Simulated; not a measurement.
# BaCeO3 (Pm-3m): following an unstable mode, part 2 of 3

Which phase does BaCeO3 (Pm-3m) fall into along its unstable mode, and how much energy does it gain?

DFT PBEsol+U, scalar-relativistic, plane waves, PAW.

So far, highest frequency on the path or at a solved wavevector (cm⁻¹): step 2 (the dispersion) 749. Also lowest frequency on the path (cm⁻¹): step 2 -173.

The database entry behind the starting cell is an old determination (1934), so it need not match the best structure at ambient conditions.

## Step 4: The mode frozen in, largest atomic shift 0.6 Å

The atoms are moved along the unstable eigenvector, the largest shift by 0.6 Å, with the cell fixed.

Contents of input.yaml:

```yaml
crystal:
  lattice:
    - [4.4276656135, 4.4276656135, 0.0]
    - [4.4276656135, 0.0, 4.4276656135]
    - [4.4276656135, 0.0, -4.4276656135]
  atoms:
    - { symbol: Ba, position: [0.0, 0.0, 0.0] }
    - { symbol: Ba, position: [0.0, 0.5, 0.5] }
    - { symbol: Ce, position: [0.5, 0.25, 0.75] }
    - { symbol: Ce, position: [0.5, 0.75, 0.25] }
    - { symbol: O, position: [0.5958211631, -0.0958211631, -0.0958211631] }
    - { symbol: O, position: [0.4041788369, 0.5958211631, 0.5958211631] }
    - { symbol: O, position: [0.5, 0.0479105815, 0.4520894185] }
    - { symbol: O, position: [0.5, 0.4520894185, 0.0479105815] }
    - { symbol: O, position: [0.0, 0.4520894185, 0.0479105815] }
    - { symbol: O, position: [0.0, 0.0479105815, 0.4520894185] }
kpoints:
  mp_grid: { grid: [4, 4, 4] }
hamiltonian:
  xc: pbesol
  hubbard: { sites: [{ species: Ce, l: f, u_eff: 5.0 }] }
scf:
  occupations: { method: gaussian, width: 0.02 }
output:
  forces: true
  stress: true
  eigenvalues: true
```

The run is started by

```sh
dft run input.yaml --threads 8 --pin off --max-ram 14336MiB --backend cpu --events-out ev --progress --plain --runs-dir out
```

Numbers of over 12 decimals in the logs are rounded to 6 here.

The program printed:

```text
[...]
Crystal: 10 atoms, lattice volume = 173.602 Å³
Basis set: ecut = 420 eV, 3383 PW (Γ), exchange–correlation on 90×90×90 points (8 copies of the dense FFT grid, shifted against one another)
Bands: 50, of which v1, the nominal top of the filled ones, is band 40 counted from 1 (39 counted from 0)
Symmetry: 8 space group operations
[...]
k-points: 18 of 64
[...]
k-point 0: bands = [... 36 lower, 8.3140, 8.5217, 8.5717, 8.6937, 11.3347, 11.3664, 11.3872, 11.6483, ... 15 higher]
  k-point 1: bands = [... 36 lower, 8.2521, 8.2541, 8.3558, 8.5815, 11.4335, 11.4530, 11.4751, 11.6711, ... 15 higher]
  k-point 2: bands = [... 36 lower, 8.2086, 8.2205, 8.2263, 8.4636, 11.6046, 11.6197, 11.6400, 11.6759, ... 15 higher]
  k-point 17: bands = [... 36 lower, 8.3535, 8.3535, 8.5418, 8.5418, 11.5224, 11.5224, 11.6002, 11.6002, ... 15 higher]
Occupation matrices written to <dir>
[key lines of the parts left out:]
SCF converged after 14 iterations (11 of them on 50 bands)
Free energy (F): -28072.596278 eV
Fermi energy:    10.014186 eV
P = ⅓ Tr σ = -3.3624 GPa (-33.624 kbar)
```

Wall time 4.6 s (8 threads of AMD EPYC 7R43, shared host); peak memory 0.99 GiB.

This step gave:

```
pressure                         : -3.362 GPa
gap on the k-mesh                : 2.641 eV
energy from the undistorted cell : -51.23 meV/atom
```

The energy, extrapolated to zero smearing, is -51.23 meV/atom against the undistorted cell.

The run ends at a pressure of -3.36 GPa, with forces up to 0.50 eV/Å.

## Step 5: Energy along the mode, all amplitudes (two of the runs are shown above)

An imaginary frequency means negative curvature, so the energy should fall and then rise again as anharmonic terms take over.

This step gave:

- depth at the lowest point sampled: 51.23 meV/atom
- largest atomic shift at that point: 0.6 Å

Table of energy from the parent by largest atomic shift:

| largest atomic shift (Å) | energy from the parent (meV/atom) |
| --- | --- |
| 0.000 | 0 |
| 0.040 | -0.565 |
| 0.080 | -2.24 |
| 0.140 | -6.69 |
| 0.220 | -15.6 |
| 0.320 | -29.7 |
| 0.450 | -46.7 |
| 0.600 | -51.2 |

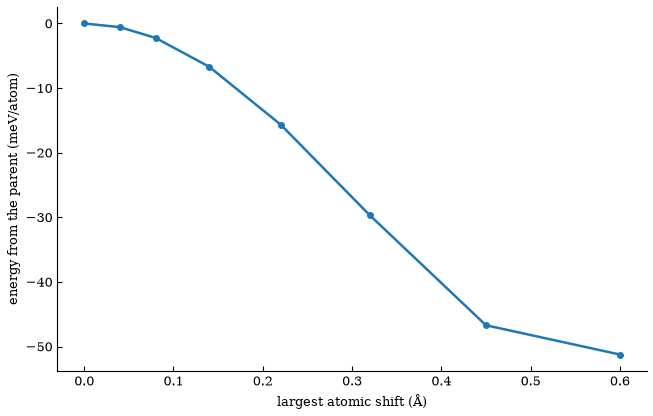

Energy from the parent against largest atomic shift.

Displacement at unit largest shift by atom:

| atom | x (Å) | y (Å) | z (Å) | size |
| --- | --- | --- | --- | --- |
| Ba1 | 0.000 | 0.000 | 0.000 | 0.000 |
| Ba2 | 0.000 | 0.000 | 0.000 | 0.000 |
| Ce3 | 0.000 | 0.000 | 0.000 | 0.000 |
| Ce4 | 0.000 | 0.000 | 0.000 | 0.000 |
| O5 | -0.707 | 0.707 | 0.000 | 1.000 |
| O6 | 0.707 | -0.707 | 0.000 | 1.000 |
| O7 | 0.000 | 0.000 | 0.707 | 0.707 |
| O8 | 0.000 | 0.000 | -0.707 | 0.707 |
| O9 | 0.000 | 0.000 | -0.707 | 0.707 |
| O10 | 0.000 | 0.000 | 0.707 | 0.707 |

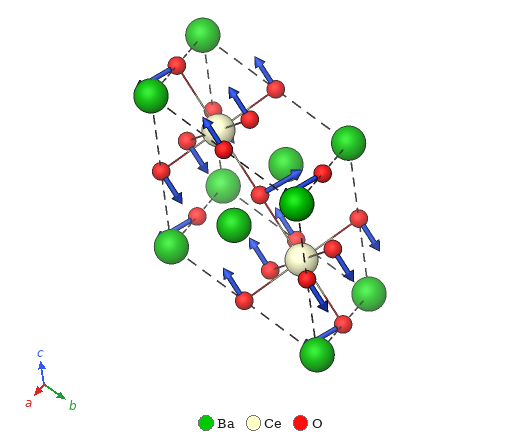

Displacement at unit largest shift as arrows, the longest 1.000 Å. Some periodic images of atoms are drawn too.

The lowest of the steps tried is the last one, at 0.6 Å, 51.2 meV/atom below the parent; the bottom of the well need not coincide with a step.

## Step 6: Relaxing from the distorted cell

Starting from the lowest point found, all atoms and the cell are let go, so that strain and other modes of the same symmetry can join in.

input.yaml: that of step 4 with these lines changed.

```diff
@@ -22,3 +22,3 @@
 scf:
-  occupations: { method: gaussian, width: 0.02 }
+  occupations: { method: fixed }
 output:
@@ -27 +27,10 @@
   eigenvalues: true
+  write_density: true
+  write_potential: true
+  elf: true
+  volumetric_format: npy
+relax:
+  adjacent_minimum: "off"
+  f_tol: 0.002
+  max_steps: 120
+  cell: { stress_tol: 0.03 }
```

The program printed:

```text
[...]
Crystal: 10 atoms, lattice volume = 173.602 Å³
Basis set: ecut = 420 eV, 3383 PW (Γ), exchange–correlation on 90×90×90 points (8 copies of the dense FFT grid, shifted against one another)
Bands: 50, of which v1, the nominal top of the filled ones, is band 40 counted from 1 (39 counted from 0)
Symmetry: 8 space group operations
[...]
k-points: 18 of 64
[...]
SCF iter   1: F=—  HF=-28081.196296 eV  |F-HF|=—  |Δ(HF+E_count)|=         —  Δρ=1.45e-1  dr2=2.04e1  ethr=3.10e-3  ⟨swp⟩=8.6  Hψ=4779  notcnv=0  defer=114
[...]
SCF iter  11: F=-28072.596278 eV  HF=-28072.596278 eV  |F-HF|=1.92e-8  |Δ(HF+E_count)|=   1.08e-7  Δρ=3.57e-6  dr2=2.59e-8  ethr=1.25e-10  ⟨swp⟩=25.1  Hψ=10798  notcnv=0
SCF 1 converged in 11 iterations: F = -28072.596278 eV  dr2 = 2.59e-8
[...]
relax step   1: F+E_penalty+E_count = -28072.59627784 eV  Δ(F+E_penalty+E_count) = +0.000e0 eV  max|allowed force component| = 3.511e-1 eV/Å  Δτ_max = 0.0000 Å  P = -3.363 GPa  Ω = 173.602 Å³  (11 SCF iters, dr2 threshold 1.00e-7 eV, accepted)
Crystal: 10 atoms, lattice volume = 162.323 Å³
Basis set: ecut = 420 eV, 3163 PW (Γ), exchange–correlation on 90×90×90 points (8 copies of the dense FFT grid, shifted against one another)
[...]
SCF iter   8: F=-28072.506906 eV  HF=-28072.506906 eV  |F-HF|=2.77e-7  |Δ(HF+E_count)|=   2.02e-6  Δρ=1.79e-5  dr2=5.10e-7  ethr=1.25e-9  ⟨swp⟩=25.2  Hψ=11420  notcnv=0
SCF 2 converged in 8 iterations: F = -28072.506906 eV  dr2 = 5.10e-7
  Residual-converged pass: ⟨swp⟩=1.4  Hψ=1010  notcnv=0  max |occ|·‖R‖ = 7.1e-9 eV (tolerance 1.0e-8 eV)  dr2=5.10e-7  dr2_onsite=5.09e-8  max |Δocc| = 0.0e0
relax step   2: F+E_penalty+E_count = -28072.50690604 eV  Δ(F+E_penalty+E_count) = +8.937e-2 eV  max|allowed force component| = 6.905e-1 eV/Å  Δτ_max = 0.1946 Å  P = +5.844 GPa  Ω = 162.323 Å³  energy of the carried Pulay correction = +3.262e-2 eV  (8 SCF iters, dr2 threshold 1.00e-6 eV, rejected (line search))
Crystal: 10 atoms, lattice volume = 168.163 Å³
Basis set: ecut = 420 eV, 3291 PW (Γ), exchange–correlation on 90×90×90 points (8 copies of the dense FFT grid, shifted against one another)
[...]
SCF iter  13: F=-28072.716111 eV  HF=-28072.716111 eV  |F-HF|=0.00e0  |Δ(HF+E_count)|=  2.18e-11  Δρ=7.31e-8  dr2=8.84e-12  ethr=1.00e-12  ⟨swp⟩=19.6  Hψ=8182  notcnv=0
SCF 3 converged in 13 iterations: F = -28072.716111 eV  dr2 = 8.84e-12
[...]
relax step   3: F+E_penalty+E_count = -28072.71611061 eV  Δ(F+E_penalty+E_count) = -1.198e-1 eV  max|allowed force component| = 1.540e-1 eV/Å  Δτ_max = 0.0450 Å  P = +0.343 GPa  Ω = 168.163 Å³  energy of the carried Pulay correction = +1.546e-2 eV  (13 SCF iters, accepted)
[...]
relax step   4: F+E_penalty+E_count = -28072.71826617 eV  Δ(F+E_penalty+E_count) = -2.156e-3 eV  max|allowed force component| = 9.447e-2 eV/Å  Δτ_max = 0.0483 Å  P = +0.344 GPa  Ω = 168.348 Å³  energy of the carried Pulay correction = +1.493e-2 eV  (7 SCF iters, dr2 threshold 1.00e-6 eV, accepted)
[...]
relax step   5: F+E_penalty+E_count = -28072.72328397 eV  Δ(F+E_penalty+E_count) = -5.018e-3 eV  max|allowed force component| = 1.364e-2 eV/Å  Δτ_max = 0.0184 Å  P = +0.056 GPa  Ω = 168.548 Å³  energy of the carried Pulay correction = +1.435e-2 eV  (7 SCF iters, dr2 threshold 8.71e-7 eV, accepted)
[...]
relax step   6: F+E_penalty+E_count = -28072.72417815 eV  Δ(F+E_penalty+E_count) = -8.942e-4 eV  max|allowed force component| = 4.441e-3 eV/Å  Δτ_max = 0.0047 Å  P = -0.088 GPa  Ω = 168.816 Å³  energy of the carried Pulay correction = +1.358e-2 eV  (6 SCF iters, dr2 threshold 8.47e-7 eV, accepted)
[...]
relax step   7: F+E_penalty+E_count = -28072.72459575 eV  Δ(F+E_penalty+E_count) = -4.176e-4 eV  max|allowed force component| = 2.909e-4 eV/Å  Δτ_max = 0.0018 Å  P = -0.001 GPa  Ω = 168.689 Å³  energy of the carried Pulay correction = +1.394e-2 eV  (6 SCF iters, dr2 threshold 2.96e-8 eV, accepted)
[...]
relax step   8: F+E_penalty+E_count = -28072.71265240 eV  Δ(F+E_penalty+E_count) = +1.194e-2 eV  max|allowed force component| = 6.366e-4 eV/Å  Δτ_max = 0.0000 Å  P = -0.123 GPa  Ω = 168.689 Å³  stress off target by 1.52e-1 GPa  SCF on the basis re-selected at this cell (its energy is not comparable with the rows above)  (8 SCF iters)
[...]
relax step   9: F+E_penalty+E_count = -28072.71323733 eV  Δ(F+E_penalty+E_count) = -5.849e-4 eV  max|allowed force component| = 5.794e-4 eV/Å  Δτ_max = 0.0013 Å  P = -0.003 GPa  Ω = 168.515 Å³  energy of the carried Pulay correction = +5.041e-4 eV  (6 SCF iters, dr2 threshold 5.78e-8 eV, accepted)
[...]
SCF iter   6: F=-28072.712880 eV  HF=-28072.712880 eV  |F-HF|=1.46e-11  |Δ(HF+E_count)|=    0.00e0  Δρ=8.68e-8  dr2=1.27e-11  ethr=1.00e-12  ⟨swp⟩=11.3  Hψ=6117  notcnv=0
SCF 10 converged in 6 iterations: F = -28072.712880 eV  dr2 = 1.27e-11
relax step  10: F+E_penalty+E_count = -28072.71288047 eV  Δ(F+E_penalty+E_count) = +3.569e-4 eV  max|allowed force component| = 5.709e-4 eV/Å  Δτ_max = 0.0000 Å  P = -0.006 GPa  Ω = 168.515 Å³  stress off target by 1.01e-2 GPa  SCF on the basis re-selected at this cell (its energy is not comparable with the rows above)  (6 SCF iters)
[...]
SCF converged after 6 iterations
Free energy (F): -28072.712880 eV
[...]
Internal energy: -28072.712880 eV  (E = F + TS)
E sigma→0 (E₀):  -28072.712880 eV
Fermi energy:    9.119130 eV
[...]
--- Forces (eV/Å), atoms counted from 1 ---
  atom   1  Ba    -0.00008346     0.00008346     0.00000000
  atom   2  Ba     0.00008346    -0.00008346     0.00000000
  atom   3  Ce     0.00000000    -0.00000000     0.00000000
  atom   4  Ce     0.00000000    -0.00000000     0.00000000
  atom   5  O      0.00057095    -0.00057095     0.00000000
  atom   6  O     -0.00057095     0.00057095     0.00000000
  atom   7  O     -0.00000000     0.00000000    -0.00017986
  atom   8  O      0.00000000     0.00000000     0.00017986
  atom   9  O      0.00000000     0.00000000     0.00017986
  atom  10  O      0.00000000     0.00000000    -0.00017986
  max |Σ_I F_I| component: 1.30e-18 eV/Å
--- Stress (GPa, compression-positive) ---
       -0.003604      -0.002254       0.000000
       -0.002254      -0.003604       0.000000
        0.000000       0.000000      -0.010113
  P = ⅓ Tr σ = -0.0058 GPa (-0.058 kbar)
--- Band table (eV; the first three rows and the last of 18) ---
  k-point 0: bands = [... 36 lower, 8.5575, 8.9891, 9.0849, 9.1191, 11.8862, 11.9023, 11.9210, 12.1925, ... 6 higher]
  k-point 1: bands = [... 36 lower, 8.5724, 8.7270, 8.7643, 9.0280, 11.9889, 11.9922, 12.0252, 12.2164, ... 6 higher]
  k-point 2: bands = [... 36 lower, 8.5755, 8.6009, 8.6387, 8.8641, 12.1620, 12.1771, 12.1841, 12.2399, ... 6 higher]
  k-point 17: bands = [... 36 lower, 8.7104, 8.7104, 8.9514, 8.9514, 12.0853, 12.0853, 12.1496, 12.1496, ... 6 higher]
Occupation matrices written to <dir>
--- Relaxed structure (8 steps of the walk, 7 accepted, 2 SCFs on fresh bases) ---
  F+E_penalty+E_count = -28072.71288047 eV   max|allowed force component| = 5.709e-4 eV/Å   (the final SCF, on the basis selected at the relaxed cell)
  cell:  # Å, volume = 168.5150 Å³
    - [4.375401, 4.375401, 0.0]
    - [4.396122, -0.020721, 4.359923]
    - [4.396122, -0.020721, -4.359923]
  atoms:
    - { symbol: Ba, position: [-0.012230, 0.012230, 0.012230] }
    - { symbol: Ba, position: [0.012230, 0.487770, 0.487770] }
    - { symbol: Ce, position: [0.500000, 0.250000, 0.75] }
    - { symbol: Ce, position: [0.500000, 0.75, 0.250000] }
    - { symbol: O, position: [0.590246, -0.090246, -0.090246] }
    - { symbol: O, position: [0.409754, 0.590246, 0.590246] }
    - { symbol: O, position: [0.500000, 0.051615, 0.448385] }
    - { symbol: O, position: [0.500000, 0.448385, 0.051615] }
    - { symbol: O, position: [4.336808689942018e-19, 0.448385, 0.051615] }
    - { symbol: O, position: [4.336808689942018e-19, 0.051615, 0.448385] }
```

Wall time 19 s (8 threads); peak memory 1 GiB; 2.2 min of CPU time.

Step by step:

| step | energy less that of the first step (eV) | largest force component (eV/Å) | pressure (GPa) | volume (Å³) |
| --- | --- | --- | --- | --- |
| 1 | 0.0000 | 0.3511 | -3.36 | 173.60 |
| 2 | 0.0894 | 0.6905 | 5.84 | 162.32 |
| 3 | -0.1198 | 0.1540 | 0.34 | 168.16 |
| 4 | -0.1220 | 0.0945 | 0.34 | 168.35 |
| 5 | -0.1270 | 0.0136 | 0.06 | 168.55 |
| 6 | -0.1279 | 0.0044 | -0.09 | 168.82 |
| 7 | -0.1283 | 0.0003 | 0.00 | 168.69 |
| 8* | -0.1164 | 0.0006 | -0.12 | 168.69 |
| 9 | -0.1170 | 0.0006 | 0.00 | 168.52 |
| 10* | -0.1166 | 0.0006 | -0.01 | 168.52 |

Relaxation steps marked * repeat the geometry before them on a plane-wave basis chosen anew for their cell, so energy and pressure can jump there. Relaxation step 2 was tried and not accepted.

Forces are held to the 8 operations that the run works with; a distortion that breaks them can't arise in this run.

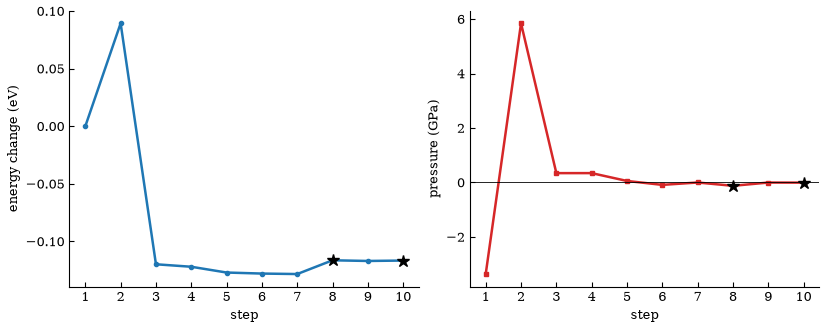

Energy and pressure along the relaxation. Stars mark steps on a basis chosen anew.

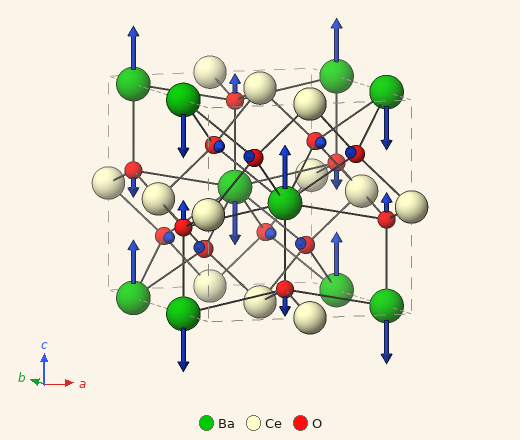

Displacements in the relaxation, exaggerated, measured against the changing cell; the longest in the cell stands for 0.08 Å. Some periodic images of atoms are drawn too.

| conventional cell, symmetrised | before | after | change |
| --- | --- | --- | --- |
| a (Å) | 6.262 | 6.188 | -1.2 % |
| b (Å) | 8.855 | 8.720 | -1.5 % |
| c (Å) | 6.262 | 6.246 | -0.2 % |
| volume (Å³/atom) | 17.36 | 16.85 | -2.9 % |

The atoms that moved most (Å, as changes of fractional coordinates times the final cell):

| atom | dx | dy | dz | length |
| --- | --- | --- | --- | --- |
| Ba1 | 0.054 | -0.054 | 0.000 | 0.076 |
| Ba2 | -0.054 | 0.054 | 0.000 | 0.076 |
| O5 | 0.025 | -0.025 | 0.000 | 0.035 |
| O6 | -0.025 | 0.025 | 0.000 | 0.035 |
| O7 | 0.000 | 0.000 | 0.032 | 0.032 |
| O10 | 0.000 | 0.000 | 0.032 | 0.032 |
| O9 | 0.000 | 0.000 | -0.032 | 0.032 |
| O8 | 0.000 | 0.000 | -0.032 | 0.032 |

Final coordinates:

```cif
data_structure
_symmetry_space_group_name_H-M 'P 1'
_symmetry_Int_Tables_number 1
_cell_length_a 6.1878
_cell_length_b 6.1915
_cell_length_c 6.1915
_cell_angle_alpha 89.526
_cell_angle_beta 60.020
_cell_angle_gamma 60.020
_cell_volume 168.52
loop_
_atom_site_label
_atom_site_type_symbol
_atom_site_fract_x
_atom_site_fract_y
_atom_site_fract_z
_atom_site_occupancy
Ba1 Ba 0.98777 0.01223 0.01223 1
Ba2 Ba 0.01223 0.48777 0.48777 1
Ce3 Ce 0.50000 0.25000 0.75000 1
Ce4 Ce 0.50000 0.75000 0.25000 1
O5 O 0.59025 0.90975 0.90975 1
O6 O 0.40975 0.59025 0.59025 1
O7 O 0.50000 0.05162 0.44838 1
O8 O 0.50000 0.44838 0.05162 1
O9 O 0.00000 0.44838 0.05162 1
O10 O 0.00000 0.05162 0.44838 1
```

This step gave:

| Item | Value |
| --- | --- |
| pressure | -0.005774 GPa |
| gap on the k-mesh | 2.767 eV |
| volume per atom | 16.85 Å³ |

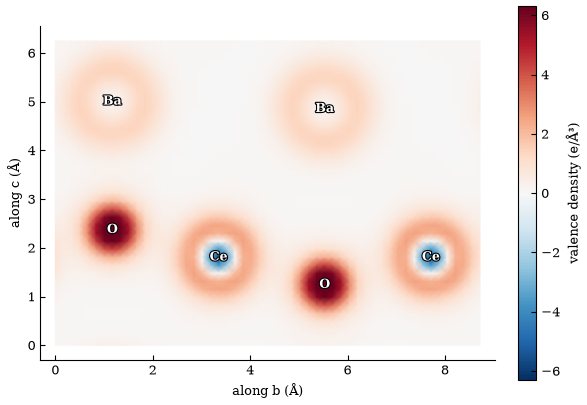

Valence density in the bc plane of the conventional cell at fractional x = 0.000, with atoms of Ba and Ce and O within 0.2 Å of it. It is the smooth field of the valence electrons, not physical close to the nuclei. The map starts off the cell's origin, so that atoms lie inside it.

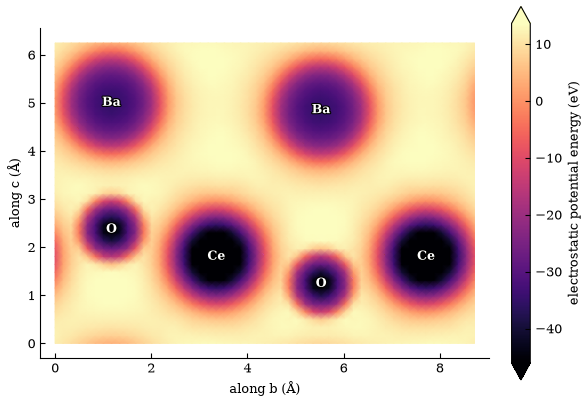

Electrostatic potential energy in the bc plane of the conventional cell at fractional x = 0.000, with atoms of Ba and Ce and O within 0.2 Å of it. With pseudopotentials it is smooth inside the atoms' cores, unlike the true potential. The map starts off the cell's origin, so that atoms lie inside it.

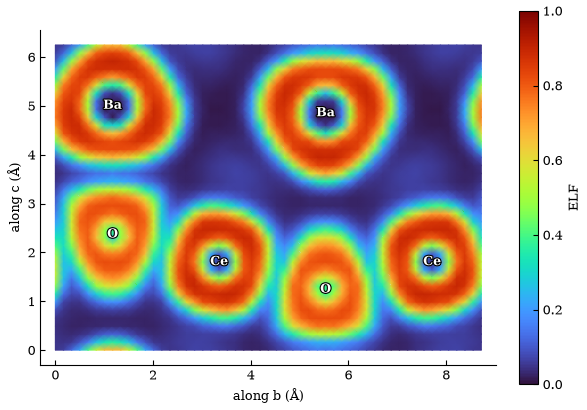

ELF in the bc plane of the conventional cell at fractional x = 0.000, with atoms of Ba and Ce and O within 0.2 Å of it. It is the smooth field of the valence electrons, not physical close to the nuclei. The map starts off the cell's origin, so that atoms lie inside it.

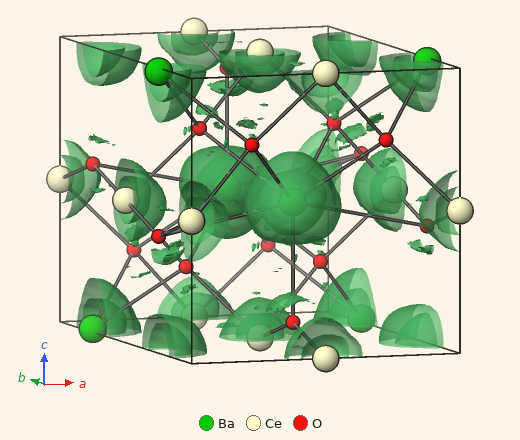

Surface of ELF = 0.82.

The distorted start has space group Imma; the relaxation ends in Imma.

## Step 7: The new phase in its own primitive cell

The relaxed structure is symmetrised, reduced to its primitive cell and relaxed tightly, as its phonons need.

Contents of input.yaml:

```yaml
crystal:
  lattice:
    - [-3.09387562, 4.3599226323, 3.1231795946]
    - [3.09387562, -4.3599226323, 3.1231795946]
    - [3.09387562, 4.3599226323, -3.1231795946]
  atoms:
    - { symbol: Ba, position: [0.7622298844, 0.0122298844, 0.75] }
    - { symbol: Ba, position: [0.2377701156, 0.9877701156, 0.25] }
    - { symbol: Ce, position: [0.0, 0.5, 0.5] }
    - { symbol: Ce, position: [0.5, 0.5, 0.0] }
    - { symbol: O, position: [0.6597541679, 0.4097541679, 0.25] }
    - { symbol: O, position: [0.3402458321, 0.5902458321, 0.75] }
    - { symbol: O, position: [0.8016152687, 0.0, 0.3016152687] }
    - { symbol: O, position: [0.1983847313, 0.0, 0.6983847313] }
    - { symbol: O, position: [0.1983847313, 0.5, 0.1983847313] }
    - { symbol: O, position: [0.8016152687, 0.5, 0.8016152687] }
kpoints:
  mp_grid: { grid: [4, 4, 4] }
hamiltonian:
  xc: pbesol
  hubbard: { sites: [{ species: Ce, l: f, u_eff: 5.0 }] }
scf:
  occupations: { method: fixed }
output:
  forces: true
  stress: true
  eigenvalues: true
relax:
  adjacent_minimum: "off"
  f_tol: 0.001
  max_steps: 60
  cell: { stress_tol: 0.01 }
```

The program printed:

```text
[...]
Crystal: 10 atoms, lattice volume = 168.515 Å³
Basis set: ecut = 420 eV, 3315 PW (Γ), exchange–correlation on 90×90×90 points (8 copies of the dense FFT grid, shifted against one another)
Bands: 50, of which v1, the nominal top of the filled ones, is band 40 counted from 1 (39 counted from 0)
Symmetry: 8 space group operations
[...]
k-points: 18 of 64
[...]
- { symbol: Ba, position: [0.237776, 0.987776, 0.25] }
    - { symbol: Ce, position: [0, 0.5, 0.5] }
    - { symbol: Ce, position: [0.5, 0.5, 0.0] }
    - { symbol: O, position: [0.659769, 0.409769, 0.25] }
    - { symbol: O, position: [0.340231, 0.590231, 0.75] }
    - { symbol: O, position: [0.801610, 0.0, 0.301610] }
    - { symbol: O, position: [0.198390, -5.551115123125783e-17, 0.698390] }
    - { symbol: O, position: [0.198390, 0.5, 0.198390] }
    - { symbol: O, position: [0.801610, 0.5, 0.801610] }
[key lines of the parts left out:]
SCF converged after 6 iterations
Free energy (F): -28072.712886 eV
Fermi energy:    9.120071 eV
P = ⅓ Tr σ = 0.0009 GPa (0.009 kbar)
```

The job ended after 7.4 s (8 threads; peak memory 1 GiB).

Little changed from the start: no atom moved by 0.005 Å and no cell edge by 0.1 %.

Numbers from this step:

| Property | Result |
| --- | --- |
| pressure | 8.68e-4 GPa |
| direct gap on mesh | 2.767 eV |

The largest force component left is 0.16 meV/Å and the pressure is 0.001 GPa, within the tolerances set. The cell now holds 16.85 Å³/atom.

[end of part 2 of 3]

[Logs are printed without paths, hosts, clocks, repeated set-up lines and the standing remarks that a program may print on its own settings, such as how far it seeks lower states.]

[Hosts, paths, dates, database ids (printed as entryN), source tags and the programs' standing remarks are cut or masked in the printed files.]
